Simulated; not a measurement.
# Na2Te: a listed cell, distorted in several ways

How do energy, forces, pressure and gap of Na2Te change under random distortions, further strains and shifts, distortions that keep the symmetry? Each case is one self-consistent run.

The COD entry's cell or inner coordinates are ideal or old and differ from later refinements, so a difference from it is no clean test against experiment.

Method: DFT PBEsol, scalar-relativistic, plane waves, PAW.

2 further runs of the same task are left out: 1 that didn't finish, 1 set aside as unsound or not needed.

**1. The system as given**

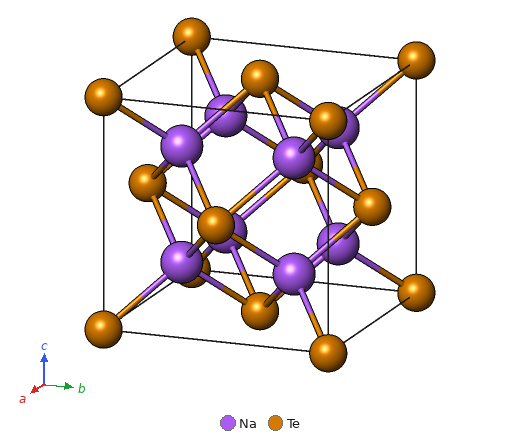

Start, viewed slightly off an axis; sodium purple, tellurium orange. Atoms on the faces are drawn again on the opposite ones. The cell drawn here is the conventional one.

As a file:

```cif
data_structure
_symmetry_space_group_name_H-M 'Fm-3m'
_symmetry_Int_Tables_number 225
_cell_length_a 7.3140
_cell_length_b 7.3140
_cell_length_c 7.3140
_cell_angle_alpha 90.000
_cell_angle_beta 90.000
_cell_angle_gamma 90.000
_cell_volume 391.26
loop_
_atom_site_label
_atom_site_type_symbol
_atom_site_symmetry_multiplicity
_atom_site_Wyckoff_symbol
_atom_site_fract_x
_atom_site_fract_y
_atom_site_fract_z
_atom_site_occupancy
Na1 Na 8 c 0.75000 0.75000 0.75000 1
Te1 Te 4 b 0.50000 0.50000 0.50000 1
```

The structure comes from the Crystallography Open Database.

**2. A distortion of lower symmetry**

The change: strain xx, yy, zz, yz, xz, xy = +0.7, +6.2, +6.2, +0.0, -4.0, +4.0 %; atoms moved by 0.10 Å root mean square, at most 0.12 Å.

Input file input.yaml:

```yaml
crystal:
  lattice:
    - [0.0, 3.88428255, 3.88428255]
    - [3.53650185, 0.14620686, 3.73807569]
    - [3.82906185, 4.03063569, -0.14635314]
  atoms:
    - { symbol: Na, position: [0.2526996657, 0.2259755398, 0.272759491] }
    - { symbol: Na, position: [0.7514346966, 0.7740244602, 0.727240509] }
    - { symbol: Te, position: [-0.0041343623, 0.0, 0.0] }
basis:
  ecutwfc: 420
kpoints:
  mp_grid: { grid: [6, 6, 6] }
hamiltonian:
  xc: pbesol
scf:
  occupations: { method: gaussian, width: 0.02 }
output:
  forces: true
  stress: true
  eigenvalues: true
  write_density: true
  write_potential: true
  elf: true
  volumetric_format: npy
```

Started as:

```
dft run input.yaml --threads 1 --pin off --max-ram 1331MiB --backend cpu --events-out ev --progress --plain --runs-dir out
```

Standard output:

```text
Warning: RAYON_NUM_THREADS=1 ignored (pool sized by the plan → 1); use --threads N
Engine: dft, x86_64-unknown-linux-gnu
Pseudopotentials: kind: paw
Pseudopotential: Na, paw, valence charge 9, recommended cutoff 420 eV (normal), Na.paw
Pseudopotential: Te, paw, valence charge 16, recommended cutoff 420 eV (normal), Te.paw
Functional definition: PBEsol
  exchange = pbesol_x
  correlation = pbesol_c
Crystal: 3 atoms, lattice volume = 110.801 Å³
Basis set: ecut = 420 eV, 2157 PW (Γ), exchange–correlation on 80×72×80 points (8 copies of the dense FFT grid, shifted against one another)
Bands: 21, of which v1, the nominal top of the filled ones, is band 17 counted from 1 (16 counted from 0)
Symmetry: 2 space group operations
Space group: C2 (ITA 5), of the structure as read, at distance tolerance 4.8e-5 Å
k-points: 68 of 216 (time reversal used)
Non-local potential: Na, projectors of the file, l = 0: 3, l = 1: 2, l = 2: 1
Non-local potential: Te, projectors of the file, l = 0: 2, l = 1: 2, l = 2: 2, l = 3: 2
PAW form: soft (Blöchl's): semilocal exchange-correlation on the pseudo side does not see the compensation charge
PAW frozen core: Na, regenerated for the run's functional, and the local potential with it (the file was generated under x = pbe(κ = 0.804, μ = 0.2195149727645171), c = pbe(β = 0.06672455060314922))
PAW frozen core: Te, regenerated for the run's functional, and the local potential with it (the file was generated under x = pbe(κ = 0.804, μ = 0.2195149727645171), c = pbe(β = 0.06672455060314922))
PAW one-centre angular grid: Na, 110 points (default); XC on 64 Gauss nodes
PAW one-centre angular grid: Te, 590 points (default); XC on 64 Gauss nodes
Initial density: superposition of atomic densities (neutral atoms: chi_scale 0, normalization atom), corrected by the library's trained network
Initial wavefunctions: pseudopotential atomic-orbital guess
Functional: x = pbesol(κ = 0.804, μ = 0.12345679012345678), c = pbesol(β = 0.046)
SCF iter   1: F=—  HF=-9855.777466 eV  |F-HF|=—  |Δ(HF+E_count)|=         —  Δρ=1.78e-3  dr2=2.19e-3  ethr=1.77e-3  ⟨swp⟩=6.2  Hψ=6796  notcnv=0
preconditioner: auto → none  [insulator: Δε(μ)=1.385 eV  Ē_g=7.556 eV  σ=0.020 eV  W_gap=1.00  n_scr=14 (ndim 8)  ℏωp=10.0 eV  f_vac=0.184  D(μ)=0.00/eV (n_scr^D=0)  ε∞_Penn≈2.7]
SCF iter   2: F=—  HF=-9855.775046 eV  |F-HF|=—  |Δ(HF+E_count)|=   2.42e-3  Δρ=7.12e-4  dr2=7.33e-4  ethr=6.44e-6  ⟨swp⟩=2.0  Hψ=3400  notcnv=0
SCF iter   3: F=—  HF=-9855.775293 eV  |F-HF|=—  |Δ(HF+E_count)|=   2.47e-4  Δρ=4.69e-4  dr2=6.58e-4  ethr=2.15e-6  ⟨swp⟩=2.0  Hψ=2720  notcnv=0
SCF iter   4: F=—  HF=-9855.775043 eV  |F-HF|=—  |Δ(HF+E_count)|=   2.50e-4  Δρ=1.32e-4  dr2=2.44e-5  ethr=1.94e-6  ⟨swp⟩=2.0  Hψ=1700  notcnv=0
SCF iter   5: F=—  HF=-9855.775039 eV  |F-HF|=—  |Δ(HF+E_count)|=   4.05e-6  Δρ=7.48e-5  dr2=1.58e-5  ethr=7.17e-8  ⟨swp⟩=2.0  Hψ=2448  notcnv=0
SCF iter   6: F=—  HF=-9855.775033 eV  |F-HF|=—  |Δ(HF+E_count)|=   5.34e-6  Δρ=2.94e-5  dr2=2.53e-6  ethr=4.65e-8  ⟨swp⟩=2.0  Hψ=1681  notcnv=0
SCF iter   7: F=-9855.775032 eV  HF=-9855.775032 eV  |F-HF|=8.49e-8  |Δ(HF+E_count)|=   9.46e-7  Δρ=5.73e-6  dr2=9.26e-8  ethr=2.94e-10  ⟨swp⟩=7.5  Hψ=9449  notcnv=0
SCF 1 converged in 7 iterations: F = -9855.775032 eV  dr2 = 9.26e-8
SCF converged after 7 iterations
Free energy (F): -9855.775032 eV
Harris-Foulkes:  -9855.775032 eV  (|F-HF|=8.49e-8)
Internal energy: -9855.775032 eV  (E = F + TS)
E sigma→0 (E₀):  -9855.775032 eV
Fermi energy:    2.773437 eV
--- Per-component energies (eV) ---
  E_band       = -785.024108
  E_kinetic    = 421.321618
  E_local      = -4518.940496  (includes V_loc(G=0)·N_el)
  E_nonlocal   = -75.927458
  E_hartree    = 2025.375239
  E_xc         = -199.463754
  E_vxc        = -202.588813  (∫ρ·V_xc dr)
  E_paw        = -5092.330360  (= ΣΔE_a)
  E_vpaw       = -459.657020  (= ΣTr[D̂ρ^β])
  E_aug_tail   = -0.000241  (compensation charges beyond the density's cutoff)
  E_ewald      = -2416.293784
  E_core_change = 0.484203  (= ΣΔE_core)
  E_smearing   = -0.000000  (= −TS)
  E_closure    = -0.000000  (closes the sum)
  Σ components = -9855.775032   (vs F -9855.775032, Δ=0.00e0)
--- Forces (eV/Å), atoms counted from 1 ---
  atom   1  Na    -0.03065551    -0.10270092     0.07670820
  atom   2  Na     0.03065551     0.07670820    -0.10270092
  atom   3  Te     0.00000000     0.02602554     0.02602554
  max |Σ_I F_I| component: 3.28e-5 eV/Å
--- Stress (GPa, compression-positive) ---
       -1.622449      -0.588667       0.588667
       -0.588667      -2.576299       0.106968
        0.588667       0.106968      -2.576299
  P = ⅓ Tr σ = -2.2583 GPa (-22.583 kbar)
--- Band table (eV; the first three rows and the last of 68) ---
  k-point 0: bands = ["-49.1558", "-49.1543", "-32.6984", "-32.6957", "-32.6842", "-32.6748", "-32.6729", "-21.2503", "-21.2372", "-21.2341", "-21.2328", "-21.2260", "-21.2240", "-7.1335", "1.7086", "1.8789", "2.0835", "3.4633", "6.8628", "7.3210", "7.8055"]
  k-point 1: bands = ["-49.1558", "-49.1544", "-32.6984", "-32.6957", "-32.6842", "-32.6748", "-32.6729", "-21.2492", "-21.2370", "-21.2342", "-21.2331", "-21.2264", "-21.2248", "-7.1031", "1.1526", "1.8423", "2.0525", "4.1604", "6.7072", "7.4645", "7.9579"]
  k-point 2: bands = ["-49.1555", "-49.1546", "-32.6983", "-32.6957", "-32.6842", "-32.6748", "-32.6729", "-21.2462", "-21.2382", "-21.2351", "-21.2322", "-21.2272", "-21.2267", "-7.0405", "0.4801", "1.7730", "1.9937", "4.9344", "6.8249", "7.3150", "7.9199"]
  k-point 67: bands = ["-49.1551", "-49.1550", "-32.6983", "-32.6957", "-32.6842", "-32.6747", "-32.6729", "-21.2431", "-21.2415", "-21.2380", "-21.2371", "-21.2238", "-21.2234", "-6.9442", "0.6435", "0.9597", "1.5159", "5.8720", "6.4437", "7.2150", "8.0419"]
```

Wall time 18 s (1 thread of an x86-64 CPU, shared host); peak memory 0.5 GiB.

The maps below are laid out on this run's own conventional cell (a, b, c = 8.708, 5.493, 5.501 Å).

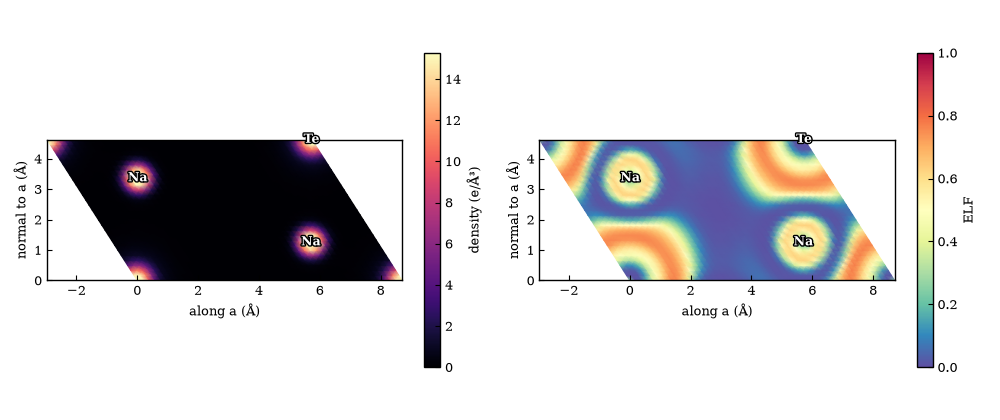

Density (left) and ELF (right) in a lattice plane of the grid's cell (edges 8.71 and 5.50 Å, at 0.004 of the third edge), which holds Na and Te. Only atoms in the plane are labelled; the density scale stops at 15.27 e/Å³. Both are smooth fields of the valence electrons: close to the nuclei they are not physical.

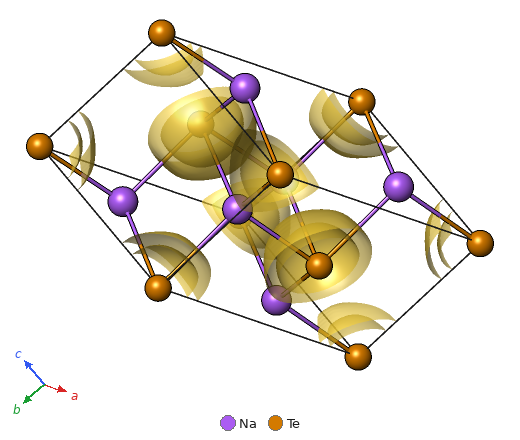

Surface of ELF = 0.71, drawn in one cell.

The highest ELF values outside the cores: 0.78 on the Te–Na line, 1.4 Å from Te; 0.77 beside Te, off the lines to its neighbours, 1.5 Å from Te.

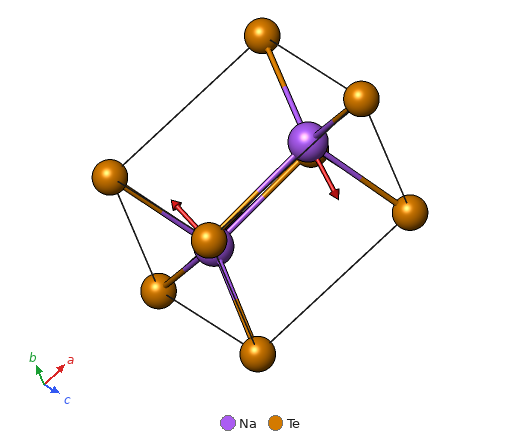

The distorted cell with the forces as red arrows; the longest stands for 0.13 eV/Å.

**3. Random moves and strain, cell strained**

The change: strain xx, yy, zz, yz, xz, xy = +0.1, +3.5, +0.9, -0.7, +0.1, -1.1 %; atoms moved by 0.03 Å root mean square, at most 0.04 Å.

Input file input.yaml:

```yaml
crystal:
  lattice:
    - [-0.03452208, 3.75906687, 3.66365574]
    - [3.66559395, -0.0650946, 3.69422826]
    - [3.62214879, 3.74619423, -0.02164944]
  atoms:
    - { symbol: Na, position: [0.2459242549, 0.2563262237, 0.2445159967] }
    - { symbol: Na, position: [0.747854799, 0.7465750615, 0.7544093519] }
    - { symbol: Te, position: [0.0062223134, -0.0029026524, 0.0010760186] }
basis:
  ecutwfc: 420
kpoints:
  mp_grid: { grid: [6, 6, 6] }
hamiltonian:
  xc: pbesol
scf:
  occupations: { method: gaussian, width: 0.02 }
output:
  forces: true
  stress: true
  eigenvalues: true
  populations: true
```

Started as:

```
dft run input.yaml --threads 1 --pin off --max-ram 1331MiB --backend cpu --events-out ev --progress --plain --runs-dir out
```

Standard output:

```text
Warning: RAYON_NUM_THREADS=1 ignored (pool sized by the plan → 1); use --threads N
[... 7 set-up lines as earlier in the session ...]
Crystal: 3 atoms, lattice volume = 102.250 Å³
Basis set: ecut = 420 eV, 1999 PW (Γ), exchange–correlation on 72×72×72 points (8 copies of the dense FFT grid, shifted against one another)
Bands: 21, of which v1, the nominal top of the filled ones, is band 17 counted from 1 (16 counted from 0)
Symmetry: 1 space group operations
Space group: P1 (ITA 1), of the structure as read, at distance tolerance 4.7e-5 Å
k-points: 112 of 216 (time reversal used)
[... 10 set-up lines as earlier in the session ...]
SCF iter   1: F=—  HF=-9855.924700 eV  |F-HF|=—  |Δ(HF+E_count)|=         —  Δρ=1.94e-3  dr2=3.06e-3  ethr=1.77e-3  ⟨swp⟩=6.1  Hψ=11160  notcnv=0
preconditioner: auto → none  [insulator: Δε(μ)=1.788 eV  Ē_g=7.866 eV  σ=0.020 eV  W_gap=1.00  n_scr=14 (ndim 8)  ℏωp=10.4 eV  f_vac=0.171  D(μ)=0.00/eV (n_scr^D=0)  ε∞_Penn≈2.7]
SCF iter   2: F=—  HF=-9855.922061 eV  |F-HF|=—  |Δ(HF+E_count)|=   2.64e-3  Δρ=7.18e-4  dr2=3.12e-4  ethr=8.99e-6  ⟨swp⟩=2.0  Hψ=5600  notcnv=0
SCF iter   3: F=—  HF=-9855.922125 eV  |F-HF|=—  |Δ(HF+E_count)|=   6.43e-5  Δρ=1.70e-4  dr2=2.64e-5  ethr=9.18e-7  ⟨swp⟩=3.0  Hψ=4255  notcnv=0
SCF iter   4: F=—  HF=-9855.922162 eV  |F-HF|=—  |Δ(HF+E_count)|=   3.74e-5  Δρ=5.40e-5  dr2=3.13e-6  ethr=7.78e-8  ⟨swp⟩=2.0  Hψ=4032  notcnv=0
SCF iter   5: F=—  HF=-9855.922162 eV  |F-HF|=—  |Δ(HF+E_count)|=   8.59e-7  Δρ=1.01e-5  dr2=1.79e-7  ethr=9.20e-9  ⟨swp⟩=2.0  Hψ=4032  notcnv=0
SCF iter   6: F=-9855.922162 eV  HF=-9855.922162 eV  |F-HF|=1.04e-8  |Δ(HF+E_count)|=   4.61e-8  Δρ=2.19e-6  dr2=4.83e-9  ethr=2.94e-10  ⟨swp⟩=6.8  Hψ=10102  notcnv=0
SCF 1 converged in 6 iterations: F = -9855.922162 eV  dr2 = 4.83e-9
SCF converged after 6 iterations
Free energy (F): -9855.922162 eV
Harris-Foulkes:  -9855.922162 eV  (|F-HF|=1.04e-8)
Internal energy: -9855.922162 eV  (E = F + TS)
E sigma→0 (E₀):  -9855.922162 eV
Fermi energy:    3.293563 eV
--- Per-component energies (eV) ---
  E_band       = -766.119194
  E_kinetic    = 422.391938
  E_local      = -4415.540405  (includes V_loc(G=0)·N_el)
  E_nonlocal   = -75.670841
  E_hartree    = 1982.864755
  E_xc         = -200.094591
  E_vxc        = -203.432689  (∫ρ·V_xc dr)
  E_paw        = -5092.335463  (= ΣΔE_a)
  E_vpaw       = -459.597658  (= ΣTr[D̂ρ^β])
  E_aug_tail   = -0.000238  (compensation charges beyond the density's cutoff)
  E_ewald      = -2478.021520
  E_core_change = 0.484203  (= ΣΔE_core)
  E_smearing   = -0.000000  (= −TS)
  E_closure    = 0.000000  (closes the sum)
  Σ components = -9855.922162   (vs F -9855.922162, Δ=0.00e0)
--- Forces (eV/Å), atoms counted from 1 ---
  atom   1  Na     0.00791998     0.07054434     0.00937698
  atom   2  Na    -0.01897125     0.00286739     0.02603385
  atom   3  Te     0.01105233    -0.07341311    -0.03541106
  max |Σ_I F_I| component: 1.39e-6 eV/Å
--- Stress (GPa, compression-positive) ---
       -0.944979       0.210659       0.034907
        0.210659      -1.650583       0.182607
        0.034907       0.182607      -1.100994
  P = ⅓ Tr σ = -1.2322 GPa (-12.322 kbar)
--- Band table (eV; the first three rows and the last of 112) ---
  k-point 0: bands = ["-48.4722", "-48.4700", "-32.2097", "-32.2077", "-32.2050", "-32.2028", "-32.1986", "-20.5672", "-20.5642", "-20.5554", "-20.5479", "-20.5465", "-20.5435", "-6.7692", "2.3016", "2.3644", "2.3975", "4.1896", "7.8263", "7.9393", "8.0540"]
  k-point 1: bands = ["-48.4721", "-48.4702", "-32.2097", "-32.2077", "-32.2050", "-32.2027", "-32.1986", "-20.5662", "-20.5632", "-20.5548", "-20.5494", "-20.5477", "-20.5444", "-6.7223", "1.7337", "2.2698", "2.3157", "4.9096", "7.7225", "7.9949", "8.1599"]
  k-point 2: bands = ["-48.4717", "-48.4706", "-32.2097", "-32.2077", "-32.2050", "-32.2027", "-32.1986", "-20.5632", "-20.5603", "-20.5539", "-20.5524", "-20.5509", "-20.5467", "-6.6244", "0.9581", "2.1666", "2.2309", "5.5521", "7.7347", "7.9148", "7.9644"]
  k-point 111: bands = ["-48.4713", "-48.4709", "-32.2096", "-32.2077", "-32.2049", "-32.2027", "-32.1986", "-20.5591", "-20.5586", "-20.5563", "-20.5547", "-20.5512", "-20.5487", "-6.5658", "0.6436", "2.0850", "2.2113", "5.6055", "7.5655", "7.7667", "8.0913"]
--- Löwdin populations: 3 sites ---
  site symbol       q [e]
     0     Na      8.4241
     1     Na      8.4242
     2     Te     17.0741
  spilling = 0.002283 (of n_electrons = 34.000000)
```

Run time: 23 s. Hardware: 1 thread of an x86-64 CPU, shared host; peak memory 0.56 GiB.

By site:

```tsv
atom	Löwdin electrons
Na1	8.42
Na2	8.42
Te3	17.07
```

**4. A change within a subgroup**

What differs from the listed cell: strain xx, yy, zz, yz, xz, xy = +2.3, +8.6, +2.3, +2.3, -6.0, +2.3 %; atoms moved by 0.06 Å root mean square, at most 0.07 Å.

Input file input.yaml:

```yaml
crystal:
  lattice:
    - [-0.13695465, 4.05290682, 3.82277181]
    - [3.52088646, 0.1649307, 3.52088646]
    - [3.82277181, 4.05290682, -0.13695465]
  atoms:
    - { symbol: Na, position: [0.2379257672, 0.2542490076, 0.2449811318] }
    - { symbol: Na, position: [0.7550188682, 0.7457509924, 0.7620742328] }
    - { symbol: Te, position: [0.0070553646, 0.0, -0.0070553646] }
basis:
  ecutwfc: 420
kpoints:
  mp_grid: { grid: [6, 6, 6] }
hamiltonian:
  xc: pbesol
scf:
  occupations: { method: gaussian, width: 0.02 }
output:
  forces: true
  stress: true
  eigenvalues: true
```

Started as:

```
dft run input.yaml --threads 1 --pin off --max-ram 1331MiB --backend cpu --events-out ev --progress --plain --runs-dir out
```

Standard output:

```text
Warning: RAYON_NUM_THREADS=1 ignored (pool sized by the plan → 1); use --threads N
[... 7 set-up lines as earlier in the session ...]
Crystal: 3 atoms, lattice volume = 110.602 Å³
Basis set: ecut = 420 eV, 2165 PW (Γ), exchange–correlation on 80×72×80 points (8 copies of the dense FFT grid, shifted against one another)
Bands: 21, of which v1, the nominal top of the filled ones, is band 17 counted from 1 (16 counted from 0)
[... 2 set-up lines as earlier in the session ...]
k-points: 68 of 216 (time reversal used)
[... 10 set-up lines as earlier in the session ...]
SCF iter   1: F=—  HF=-9855.757256 eV  |F-HF|=—  |Δ(HF+E_count)|=         —  Δρ=1.79e-3  dr2=2.26e-3  ethr=1.77e-3  ⟨swp⟩=6.2  Hψ=6837  notcnv=0
preconditioner: auto → none  [insulator: Δε(μ)=1.502 eV  Ē_g=7.595 eV  σ=0.020 eV  W_gap=1.00  n_scr=14 (ndim 8)  ℏωp=10.0 eV  f_vac=0.194  D(μ)=0.00/eV (n_scr^D=0)  ε∞_Penn≈2.7]
SCF iter   2: F=—  HF=-9855.754734 eV  |F-HF|=—  |Δ(HF+E_count)|=   2.52e-3  Δρ=7.12e-4  dr2=5.61e-4  ethr=6.64e-6  ⟨swp⟩=2.0  Hψ=3401  notcnv=0
SCF iter   3: F=—  HF=-9855.754881 eV  |F-HF|=—  |Δ(HF+E_count)|=   1.47e-4  Δρ=3.29e-4  dr2=2.98e-4  ethr=1.65e-6  ⟨swp⟩=2.0  Hψ=2720  notcnv=0
SCF iter   4: F=—  HF=-9855.754762 eV  |F-HF|=—  |Δ(HF+E_count)|=   1.19e-4  Δρ=1.03e-4  dr2=1.38e-5  ethr=8.75e-7  ⟨swp⟩=2.0  Hψ=1700  notcnv=0
SCF iter   5: F=—  HF=-9855.754767 eV  |F-HF|=—  |Δ(HF+E_count)|=   4.93e-6  Δρ=3.91e-5  dr2=3.26e-6  ethr=4.06e-8  ⟨swp⟩=2.0  Hψ=2448  notcnv=0
SCF iter   6: F=—  HF=-9855.754766 eV  |F-HF|=—  |Δ(HF+E_count)|=   1.27e-6  Δρ=9.27e-6  dr2=2.09e-7  ethr=9.59e-9  ⟨swp⟩=2.0  Hψ=2448  notcnv=0
SCF iter   7: F=-9855.754766 eV  HF=-9855.754766 eV  |F-HF|=1.51e-9  |Δ(HF+E_count)|=   6.92e-8  Δρ=1.02e-6  dr2=2.02e-9  ethr=2.94e-10  ⟨swp⟩=5.3  Hψ=5006  notcnv=0
SCF 1 converged in 7 iterations: F = -9855.754766 eV  dr2 = 2.02e-9
SCF converged after 7 iterations
Free energy (F): -9855.754766 eV
Harris-Foulkes:  -9855.754766 eV  (|F-HF|=1.51e-9)
Internal energy: -9855.754766 eV  (E = F + TS)
E sigma→0 (E₀):  -9855.754766 eV
Fermi energy:    2.756927 eV
--- Per-component energies (eV) ---
  E_band       = -784.215312
  E_kinetic    = 421.673557
  E_local      = -4546.892449  (includes V_loc(G=0)·N_el)
  E_nonlocal   = -75.828101
  E_hartree    = 2039.635155
  E_xc         = -199.638074
  E_vxc        = -202.820498  (∫ρ·V_xc dr)
  E_paw        = -5092.324471  (= ΣΔE_a)
  E_vpaw       = -459.620433  (= ΣTr[D̂ρ^β])
  E_aug_tail   = -0.000244  (compensation charges beyond the density's cutoff)
  E_ewald      = -2402.864342
  E_core_change = 0.484203  (= ΣΔE_core)
  E_smearing   = -0.000000  (= −TS)
  E_closure    = -0.000000  (closes the sum)
  Σ components = -9855.754766   (vs F -9855.754766, Δ=0.00e0)
--- Forces (eV/Å), atoms counted from 1 ---
  atom   1  Na    -0.03845688     0.12755024    -0.02589110
  atom   2  Na     0.02589110    -0.12755024     0.03845688
  atom   3  Te     0.01259156     0.00000000    -0.01259156
  max |Σ_I F_I| component: 2.58e-5 eV/Å
--- Stress (GPa, compression-positive) ---
       -1.391091      -0.530721       1.110096
       -0.530721      -2.640488      -0.530721
        1.110096      -0.530721      -1.391091
  P = ⅓ Tr σ = -1.8076 GPa (-18.076 kbar)
--- Band table (eV; the first three rows and the last of 68) ---
  k-point 0: bands = ["-49.1069", "-49.1054", "-32.6815", "-32.6810", "-32.6755", "-32.6662", "-32.6641", "-21.2044", "-21.1920", "-21.1879", "-21.1803", "-21.1799", "-21.1742", "-7.1509", "1.7645", "1.8553", "2.0069", "3.5070", "6.7981", "7.2884", "8.0278"]
  k-point 1: bands = ["-49.1068", "-49.1055", "-32.6815", "-32.6810", "-32.6755", "-32.6662", "-32.6641", "-21.2034", "-21.1913", "-21.1889", "-21.1808", "-21.1803", "-21.1746", "-7.1199", "1.2571", "1.7671", "1.9745", "4.1738", "6.7307", "7.3215", "8.1023"]
  k-point 2: bands = ["-49.1066", "-49.1058", "-32.6815", "-32.6810", "-32.6755", "-32.6662", "-32.6641", "-21.2004", "-21.1922", "-21.1889", "-21.1829", "-21.1803", "-21.1753", "-7.0561", "0.5806", "1.7020", "1.9160", "4.8579", "6.8615", "7.1906", "7.9751"]
  k-point 67: bands = ["-49.1063", "-49.1060", "-32.6815", "-32.6810", "-32.6755", "-32.6660", "-32.6641", "-21.1968", "-21.1951", "-21.1874", "-21.1872", "-21.1797", "-21.1756", "-6.9744", "0.2714", "1.6273", "1.7972", "5.0048", "6.9735", "7.2513", "7.3217"]
```

It took 13 s on 1 thread of an x86-64 CPU, shared host; peak memory 0.53 GiB.

(Part 1 of 2 ends here.)
